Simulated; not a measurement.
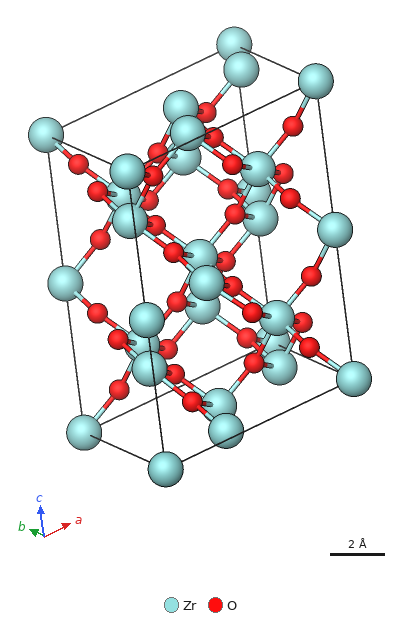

Figure 1. The starting structure (ball-and-stick view of the cell of the calculation, seen slightly off an axis). An atom can appear more than once, as a periodic image. Near neighbours in the periodic cell (some may lie outside the picture): Zr has 6 O at 2.02 to 2.19 Å; Zr has 5 O at 2.02 to 2.21 Å; O has 3 Zr at 2.02 to 2.21 Å.

**Geometry relaxation, with input and output: Zr16O31 (part 1 of 3)**

Zr16O31 (defect cell, 47 atoms in the cell), computed with DFT PBE, scalar-relativistic, plane waves, PAW, spin-polarised.

The structure derives from a Materials Project entry.

**Input**
```yaml
crystal:
  lattice:
    - [6.022807, -2.007602, -5.345887]
    - [-2.007602, 6.022807, -5.345887]
    - [8.030411, 8.030411, -2.0e-06]
  atoms:
    - { symbol: Zr, position: [0.0, 0.0, 0.0] }
    - { symbol: Zr, position: [0.5, 0.5, 0.0] }
    - { symbol: Zr, position: [0.75, 0.25, 0.25] }
    - { symbol: Zr, position: [0.25, 0.75, 0.25] }
    - { symbol: Zr, position: [0.5, 0.5, 0.5] }
    - { symbol: Zr, position: [0.0017122167, 0.00092867, 0.5002858764], spin: 0.5 }
    - { symbol: Zr, position: [0.25, 0.75, 0.75] }
    - { symbol: Zr, position: [0.75, 0.25, 0.75] }
    - { symbol: Zr, position: [0.625, 0.875, 0.25] }
    - { symbol: Zr, position: [0.129967199, 0.379179885, 0.2517012668], spin: 0.5 }
    - { symbol: Zr, position: [0.372862934, 0.1247666524, 0.4970937112], spin: 0.5 }
    - { symbol: Zr, position: [0.875, 0.625, 0.5] }
    - { symbol: Zr, position: [0.125, 0.375, 0.75] }
    - { symbol: Zr, position: [0.625, 0.875, 0.75] }
    - { symbol: Zr, position: [0.875, 0.625, 0.0] }
    - { symbol: Zr, position: [0.375, 0.125, 0.0] }
    - { symbol: O, position: [0.701608, 0.701608, 0.399196] }
    - { symbol: O, position: [0.951608, 0.451608, 0.649196] }
    - { symbol: O, position: [0.451608, 0.951608, 0.649196] }
    - { symbol: O, position: [0.701608, 0.701608, 0.899196] }
    - { symbol: O, position: [0.201608, 0.201608, 0.899196] }
    - { symbol: O, position: [0.451608, 0.951608, 0.149196] }
    - { symbol: O, position: [0.951608, 0.451608, 0.149196] }
    - { symbol: O, position: [0.798392, 0.798392, 0.100804] }
    - { symbol: O, position: [0.2916014124, 0.2987668767, 0.101412032] }
    - { symbol: O, position: [0.5516899219, 0.0449492776, 0.3531382782] }
    - { symbol: O, position: [0.0543228302, 0.5442433212, 0.3527475366] }
    - { symbol: O, position: [0.2940327587, 0.3001751526, 0.6017750506] }
    - { symbol: O, position: [0.798392, 0.798392, 0.600804] }
    - { symbol: O, position: [0.048392, 0.548392, 0.850804] }
    - { symbol: O, position: [0.548392, 0.048392, 0.850804] }
    - { symbol: O, position: [0.423392, 0.673392, 0.350804] }
    - { symbol: O, position: [0.9201600984, 0.1755394517, 0.3477324832], spin: 0.5 }
    - { symbol: O, position: [0.1746480623, 0.9224074975, 0.6051924899], spin: 0.5 }
    - { symbol: O, position: [0.673392, 0.423392, 0.600804] }
    - { symbol: O, position: [0.923392, 0.173392, 0.850804] }
    - { symbol: O, position: [0.423392, 0.673392, 0.850804] }
    - { symbol: O, position: [0.673392, 0.423392, 0.100804] }
    - { symbol: O, position: [0.173392, 0.923392, 0.100804] }
    - { symbol: O, position: [0.826608, 0.076608, 0.149196] }
    - { symbol: O, position: [0.326608, 0.576608, 0.149196] }
    - { symbol: O, position: [0.576608, 0.326608, 0.399196] }
    - { symbol: O, position: [0.076608, 0.826608, 0.399196] }
    - { symbol: O, position: [0.326608, 0.576608, 0.649196] }
    - { symbol: O, position: [0.826608, 0.076608, 0.649196] }
    - { symbol: O, position: [0.076608, 0.826608, 0.899196] }
    - { symbol: O, position: [0.576608, 0.326608, 0.899196] }
magnetization:
  spin_polarized: true
basis:
  ecutwfc: 420
  fft_grid_basis: typed
kpoints:
  mp_grid: { grid: [2, 2, 1] }
hamiltonian:
  xc: pbe
  pseudopotentials: { kind: paw }
scf:
  occupations: { method: gaussian, width: 0.05 }
output:
  forces: true
  stress: false
  eigenvalues: false
  bader: false
  write_density: false
  volumetric_format: npy
  populations: true
relax:
  adjacent_minimum: "off"
  max_steps: 30
  f_tol: 0.05
```

Run as:
```bash
dft run input.yaml --threads 4 --pin off --max-ram 10240MiB --backend cpu --events-out ev --progress --plain --runs-dir out
```

**Output**
```
settings of this run that can trade accuracy for cost: output.eigenvalues: false. Do not mix this run's numbers with those of runs without the same settings; the input reference describes each key
Engine: dft, aarch64-unknown-linux-gnu
Pseudopotentials: kind: paw
Pseudopotential: Zr, paw, valence charge 12, recommended cutoff 420 eV (normal), Zr.paw
Pseudopotential: O, paw, valence charge 6, recommended cutoff 420 eV (normal), O.paw
Functional definition: PBE
  parameter kappa = 0.804
  parameter beta = 0.06672455060314922
  exchange = pbe_x(kappa = kappa, mu = beta*pi^2/3)
  correlation = pbe_c(beta = beta)
Crystal: 47 atoms, lattice volume = 689.486 Å³
Basis set: ecut = 420 eV, 13445 PW (Γ), exchange–correlation on 120×120×160 points (8 copies of the dense FFT grid, shifted against one another)
Bands: 238, of which v1, the nominal top of the filled ones, is band 189 counted from 1 (188 counted from 0)
Symmetry: 1 space group operations
Space group: P1 (ITA 1), of the structure as read, at distance tolerance 8.8e-5 Å
Magnetic group: BNS 1.1 (UNI 1), of the structure as read, at distance tolerance 8.8e-5 Å
k-points: 4
Non-local potential: Zr, projectors of the file, l = 0: 3, l = 1: 2, l = 2: 2, l = 3: 2
Non-local potential: O, projectors of the file, l = 0: 2, l = 1: 2, l = 2: 1
PAW form: soft (Blöchl's): semilocal exchange-correlation on the pseudo side does not see the compensation charge
PAW one-centre angular grid: Zr, 590 points (default); XC on 64 Gauss nodes
PAW one-centre angular grid: O, 110 points (default); XC on 64 Gauss nodes
Initial density: superposition of atomic densities (chi_scale 0.1, normalization cell, long waves kept (reshape's long-wave potential 0.28 eV rms))
Starting moments: Σ|m| = 2.5 μB on 5 of 47 sites
Initial wavefunctions: pseudopotential atomic-orbital guess
Functional: x = pbe(κ = 0.804, μ = 0.2195149727645171), c = pbe(β = 0.06672455060314922)
SCF iter   1: F=—  HF=-84613.262175 eV  |F-HF|=—  |Δ(HF+E_count)|=         —  Δρ=2.82e-2 (↑2.80e-2 ↓2.82e-2)  dr2=2.55e1  dr2_m=4.01e-1  M=0.000 μB ∫|m|=0.616 μB  β_m=0.30  ethr=3.10e-3  ⟨swp⟩=4.0  Hψ=7056  notcnv=0  defer=56
Mixer restart at iter 1: flushing history
preconditioner: auto → Resta (q_TF=auto, 2.468 Å⁻¹)  ε∞=5.2  [insulator: Δε(μ)=1.224 eV  Ē_g=10.938 eV  σ=0.050 eV  W_gap=1.00  n_scr=176 (ndim 8)  ℏωp=22.4 eV  f_vac=0.000  D(μ)=0.00/eV (n_scr^D=0)  ε∞_Penn≈5.2]
spin=Collinear: Resta preconditioning applied to the charge; magnetization (m = ρ↑ − ρ↓) channel mixes plain (no charge-response kernel on spin).
SCF iter   2: F=—  HF=-84611.134028 eV  |F-HF|=—  |Δ(HF+E_count)|=    2.13e0  Δρ=2.05e-2 (↑1.90e-2 ↓2.05e-2)  dr2=1.26e1  dr2_m=2.23e-1  M=0.000 μB ∫|m|=0.478 μB  β_m=0.57  ethr=3.10e-3  ⟨swp⟩=3.0  Hψ=3006  notcnv=0  defer=355
SCF iter   3: F=—  HF=-84612.447402 eV  |F-HF|=—  |Δ(HF+E_count)|=    1.31e0  Δρ=7.24e-3 (↑7.24e-3 ↓7.05e-3)  dr2=2.17e0  dr2_m=1.60e-2  M=0.000 μB ∫|m|=0.173 μB  β_m=0.61  ethr=3.10e-3  ⟨swp⟩=2.0  Hψ=2767  notcnv=0  defer=355
SCF iter   4: F=—  HF=-84612.284575 eV  |F-HF|=—  |Δ(HF+E_count)|=   1.63e-1  Δρ=3.15e-3 (↑3.05e-3 ↓3.15e-3)  dr2=2.09e-1  dr2_m=8.62e-4  M=0.000 μB ∫|m|=0.034 μB  β_m=0.76  ethr=5.75e-4  ⟨swp⟩=2.4  Hψ=3096  notcnv=0  defer=346
SCF iter   5: F=—  HF=-84612.482664 eV  |F-HF|=—  |Δ(HF+E_count)|=         —  Δρ=1.44e-3 (↑1.44e-3 ↓1.38e-3)  dr2=6.04e-2  dr2_m=5.31e-5  M=0.000 μB ∫|m|=0.012 μB  β_m=0.76  ethr=5.53e-5  ⟨swp⟩=2.0  Hψ=2948  notcnv=0  defer=346
SCF iter   6: F=—  HF=-84612.502432 eV  |F-HF|=—  |Δ(HF+E_count)|=   1.98e-2  Δρ=4.35e-4 (↑4.21e-4 ↓4.35e-4)  dr2=5.53e-3  dr2_m=1.68e-5  M=0.000 μB ∫|m|=0.005 μB  β_m=0.88  ethr=1.60e-5  ⟨swp⟩=2.0  Hψ=2919  notcnv=0  defer=346
SCF iter   7: F=—  HF=-84612.511615 eV  |F-HF|=—  |Δ(HF+E_count)|=   9.18e-3  Δρ=3.39e-4 (↑3.39e-4 ↓3.31e-4)  dr2=2.69e-3  dr2_m=1.57e-6  M=0.000 μB ∫|m|=0.002 μB  β_m=0.80  ethr=1.46e-6  ⟨swp⟩=2.0  Hψ=2904  notcnv=0  defer=346
SCF iter   8: F=—  HF=-84612.512807 eV  |F-HF|=—  |Δ(HF+E_count)|=   1.19e-3  Δρ=1.53e-4 (↑1.53e-4 ↓1.51e-4)  dr2=5.21e-4  dr2_m=1.94e-7  M=0.000 μB ∫|m|=0.001 μB  β_m=0.68  ethr=7.11e-7  ⟨swp⟩=2.0  Hψ=2904  notcnv=0  defer=346
SCF iter   9: F=—  HF=-84612.512908 eV  |F-HF|=—  |Δ(HF+E_count)|=   1.02e-4  Δρ=2.80e-5 (↑2.80e-5 ↓2.60e-5)  dr2=1.50e-5  dr2_m=9.44e-8  M=0.000 μB ∫|m|=0.001 μB  β_m=0.84  ethr=1.38e-7  ⟨swp⟩=2.0  Hψ=2904  notcnv=0  defer=346
SCF iter  10: F=-84612.512953 eV  HF=-84612.512956 eV  |F-HF|=2.79e-6  |Δ(HF+E_count)|=   4.72e-5  Δρ=1.48e-5 (↑1.48e-5 ↓1.44e-5)  dr2=4.98e-6  dr2_m=2.58e-9  M=0.000 μB ∫|m|=0.000 μB  ethr=3.97e-9  ⟨swp⟩=1.0  Hψ=5328  notcnv=0
WARN: the starting moments were not kept: the SCF closed with an absolute magnetisation of 1.7e-4 μB, where they sum to 2.5 μB in size (5 sites). That is at most 0.1 of that sum. Measured as dr2_m measures the in/out step, that magnetisation stands 1.1e-9 eV from none, at or under the dr2_threshold of 6.3e-5 eV: it is no larger than a step whose dr2_m would equal this threshold. The system may hold no moment; this SCF shows only that its start led to no more than that. To try another start: raise the starting moments (crystal.atoms[].spin, magnetization.per_species, magnetization.initial_magnetization, or on a non-collinear deck that types none of these the spinor_matrix: blocks that start its atoms; where the total moment is fixed, keep their sum and leave initial_magnetization as it is; typed ones take the place of any that the run laid by itself, positive ones on a crystal's lanthanoids without a Hubbard term where scf.initial_density.shell_occupations: [] is typed) or, if the notice of its spin-set hold's release reads "site moments contracting" or "site moments show no strong build", lengthen the hold (scf.mixing.spin_hold: { on: { confirm: 4 } }). Each may lead to a state that holds a moment. A second SCF, from the converged charge density, with the starting moments and any scf.initial_density.shell_occupations laid on it anew, would have followed, and was not run: the deck does not ask for one (magnetization.retry_lost_moments is false, the default). To let it run, set magnetization.retry_lost_moments: true and run the deck again, where that key's refused combinations let it; where memory then withholds it, that run's warning says so.
SCF 1 converged in 10 iterations: F = -84612.512953 eV  dr2 = 4.98e-6
  greatest PAW one-centre occupation: 0.995 electrons in one spin orbital (limit 2), on the Zr atom at site 9 (counted from 0), in its partial waves of l = 0
relax step   1: F+E_penalty+E_count = -84612.51295277 eV  Δ(F+E_penalty+E_count) = +0.000e0 eV  max|allowed force component| = 1.866e0 eV/Å  Δτ_max = 0.0000 Å  (10 SCF iters, dr2 threshold 6.25e-5 eV, accepted)
Initial density: handed on by an earlier stage of this run
Starting moments: Σ|m| = 2.5 μB on 5 of 47 sites; this step starts from the density that it was given
Initial wavefunctions: those handed on with the density
iter 1 solved again at ethr=4.15e-5 eV; its pass at ethr=3.10e-3 eV (dr2=1.57e-1 eV) is discarded
SCF iter   1: F=—  HF=-84612.730950 eV  |F-HF|=—  |Δ(HF+E_count)|=         —  Δρ=3.37e-3 (↑3.29e-3 ↓3.37e-3)  dr2=1.58e-1  dr2_m=1.57e-2  M=0.000 μB ∫|m|=0.046 μB  β_m=0.65  ethr=4.15e-5  ⟨swp⟩=2.0  Hψ=5958  notcnv=0  defer=332
preconditioner: auto → Resta (q_TF=auto, 2.468 Å⁻¹)  ε∞=5.1  [insulator: Δε(μ)=0.593 eV  Ē_g=11.030 eV  σ=0.050 eV  W_gap=1.00  n_scr=176 (ndim 8)  ℏωp=22.4 eV  f_vac=0.120  D(μ)=0.00/eV (n_scr^D=0)  ε∞_Penn≈5.1]
spin=Collinear: Resta preconditioning applied to the charge; magnetization (m = ρ↑ − ρ↓) channel mixes plain (no charge-response kernel on spin).
SCF iter   2: F=—  HF=-84612.743018 eV  |F-HF|=—  |Δ(HF+E_count)|=   1.21e-2  Δρ=1.42e-3 (↑1.41e-3 ↓1.42e-3)  dr2=2.88e-2  dr2_m=2.91e-3  M=0.000 μB ∫|m|=0.021 μB  β_m=0.57  ethr=4.15e-5  ⟨swp⟩=2.0  Hψ=3015  notcnv=0  defer=332
SCF iter   3: F=—  HF=-84612.749088 eV  |F-HF|=—  |Δ(HF+E_count)|=   6.07e-3  Δρ=6.92e-4 (↑6.85e-4 ↓6.92e-4)  dr2=8.30e-3  dr2_m=6.63e-4  M=0.000 μB ∫|m|=0.010 μB  β_m=0.64  ethr=7.61e-6  ⟨swp⟩=2.0  Hψ=2867  notcnv=0  defer=332
SCF iter   4: F=—  HF=-84612.750418 eV  |F-HF|=—  |Δ(HF+E_count)|=   1.33e-3  Δρ=1.66e-4 (↑1.62e-4 ↓1.66e-4)  dr2=1.04e-3  dr2_m=7.11e-6  M=0.000 μB ∫|m|=0.002 μB  β_m=0.76  ethr=2.20e-6  ⟨swp⟩=2.0  Hψ=2915  notcnv=0  defer=332
SCF iter   5: F=—  HF=-84612.750400 eV  |F-HF|=—  |Δ(HF+E_count)|=   1.79e-5  Δρ=7.78e-5 (↑7.73e-5 ↓7.78e-5)  dr2=1.47e-4  dr2_m=9.00e-7  M=0.000 μB ∫|m|=0.000 μB  β_m=0.73  ethr=2.76e-7  ⟨swp⟩=2.0  Hψ=2906  notcnv=0  defer=332
SCF iter   6: F=—  HF=-84612.750464 eV  |F-HF|=—  |Δ(HF+E_count)|=   6.36e-5  Δρ=3.26e-5 (↑3.18e-5 ↓3.26e-5)  dr2=3.71e-5  dr2_m=4.10e-7  M=0.000 μB ∫|m|=0.000 μB  β_m=0.84  ethr=3.88e-8  ⟨swp⟩=2.0  Hψ=2891  notcnv=0  defer=332
SCF iter   7: F=-84612.750496 eV  HF=-84612.750504 eV  |F-HF|=8.11e-6  |Δ(HF+E_count)|=   4.01e-5  Δρ=2.24e-5 (↑2.23e-5 ↓2.24e-5)  dr2=1.71e-5  dr2_m=1.40e-8  M=0.000 μB ∫|m|=0.000 μB  ethr=9.81e-9  ⟨swp⟩=1.0  Hψ=5244  notcnv=0
the starting moments were not kept: the SCF closed with an absolute magnetisation of 7.1e-5 μB, where they sum to 2.5 μB in size (5 sites). That is at most 0.1 of that sum. Measured as dr2_m measures the in/out step, that magnetisation stands 4.0e-10 eV from none, at or under the dr2_threshold of 1.0e-4 eV: it is no larger than a step whose dr2_m would equal this threshold.
SCF 2 converged in 7 iterations: F = -84612.750496 eV  dr2 = 1.71e-5
relax step   2: F+E_penalty+E_count = -84612.75049555 eV  Δ(F+E_penalty+E_count) = -2.375e-1 eV  max|allowed force component| = 9.711e-1 eV/Å  Δτ_max = 0.0991 Å  (7 SCF iters, dr2 threshold 1.00e-4 eV, accepted)
SCF iter   1: F=—  HF=-84612.841839 eV  |F-HF|=—  |Δ(HF+E_count)|=         —  Δρ=1.81e-3 (↑1.51e-3 ↓1.81e-3)  dr2=6.02e-2  dr2_m=1.37e-3  M=0.000 μB ∫|m|=0.018 μB  β_m=0.65  ethr=1.27e-4  ⟨swp⟩=4.0  Hψ=3462  notcnv=0  defer=338
preconditioner: auto → Resta (q_TF=auto, 2.468 Å⁻¹)  ε∞=5.1  [insulator: Δε(μ)=0.921 eV  Ē_g=10.996 eV  σ=0.050 eV  W_gap=1.00  n_scr=176 (ndim 8)  ℏωp=22.4 eV  f_vac=0.120  D(μ)=0.00/eV (n_scr^D=0)  ε∞_Penn≈5.1]
spin=Collinear: Resta preconditioning applied to the charge; magnetization (m = ρ↑ − ρ↓) channel mixes plain (no charge-response kernel on spin).
SCF iter   2: F=—  HF=-84612.833666 eV  |F-HF|=—  |Δ(HF+E_count)|=   8.17e-3  Δρ=6.91e-4 (↑6.19e-4 ↓6.91e-4)  dr2=9.03e-3  dr2_m=2.51e-4  M=0.000 μB ∫|m|=0.008 μB  β_m=0.61  ethr=1.59e-5  ⟨swp⟩=2.0  Hψ=2908  notcnv=0  defer=339
SCF iter   3: F=—  HF=-84612.833027 eV  |F-HF|=—  |Δ(HF+E_count)|=   6.39e-4  Δρ=2.96e-4 (↑2.96e-4 ↓2.95e-4)  dr2=1.99e-3  dr2_m=1.76e-5  M=0.000 μB ∫|m|=0.003 μB  β_m=0.57  ethr=2.39e-6  ⟨swp⟩=2.0  Hψ=2874  notcnv=0  defer=340
SCF iter   4: F=—  HF=-84612.832832 eV  |F-HF|=—  |Δ(HF+E_count)|=   1.95e-4  Δρ=8.85e-5 (↑8.85e-5 ↓8.41e-5)  dr2=2.53e-4  dr2_m=9.07e-7  M=0.000 μB ∫|m|=0.001 μB  β_m=0.73  ethr=5.26e-7  ⟨swp⟩=2.0  Hψ=2845  notcnv=0  defer=340
SCF iter   5: F=—  HF=-84612.832912 eV  |F-HF|=—  |Δ(HF+E_count)|=   7.98e-5  Δρ=3.07e-5 (↑3.02e-5 ↓3.07e-5)  dr2=3.38e-5  dr2_m=2.36e-8  M=0.000 μB ∫|m|=0.000 μB  β_m=0.80  ethr=6.70e-8  ⟨swp⟩=2.0  Hψ=2925  notcnv=0  defer=340
SCF iter   6: F=-84612.832919 eV  HF=-84612.832925 eV  |F-HF|=5.69e-6  |Δ(HF+E_count)|=   1.25e-5  Δρ=2.13e-5 (↑2.13e-5 ↓2.12e-5)  dr2=1.22e-5  dr2_m=9.67e-9  M=0.000 μB ∫|m|=0.000 μB  ethr=8.94e-9  ⟨swp⟩=1.0  Hψ=4838  notcnv=0
the starting moments were not kept: the SCF closed with an absolute magnetisation of 6.0e-5 μB, where they sum to 2.5 μB in size (5 sites). That is at most 0.1 of that sum. Measured as dr2_m measures the in/out step, that magnetisation stands 2.3e-10 eV from none, at or under the dr2_threshold of 5.9e-5 eV: it is no larger than a step whose dr2_m would equal this threshold.
SCF 3 converged in 6 iterations: F = -84612.832919 eV  dr2 = 1.22e-5
  greatest PAW one-centre occupation: 0.995 electrons in one spin orbital (limit 2), on the Zr atom at site 10 (counted from 0), in its partial waves of l = 0
relax step   3: F+E_penalty+E_count = -84612.83291899 eV  Δ(F+E_penalty+E_count) = -8.242e-2 eV  max|allowed force component| = 9.156e-2 eV/Å  Δτ_max = 0.0559 Å  (6 SCF iters, dr2 threshold 5.89e-5 eV, accepted)
```

The run behind this (47 atoms in its input) took 2.6 min of wall time on 4 threads of Arm Neoverse V1, with a peak memory of 3.4 GiB. The host was shared with other jobs. The program was a development build.
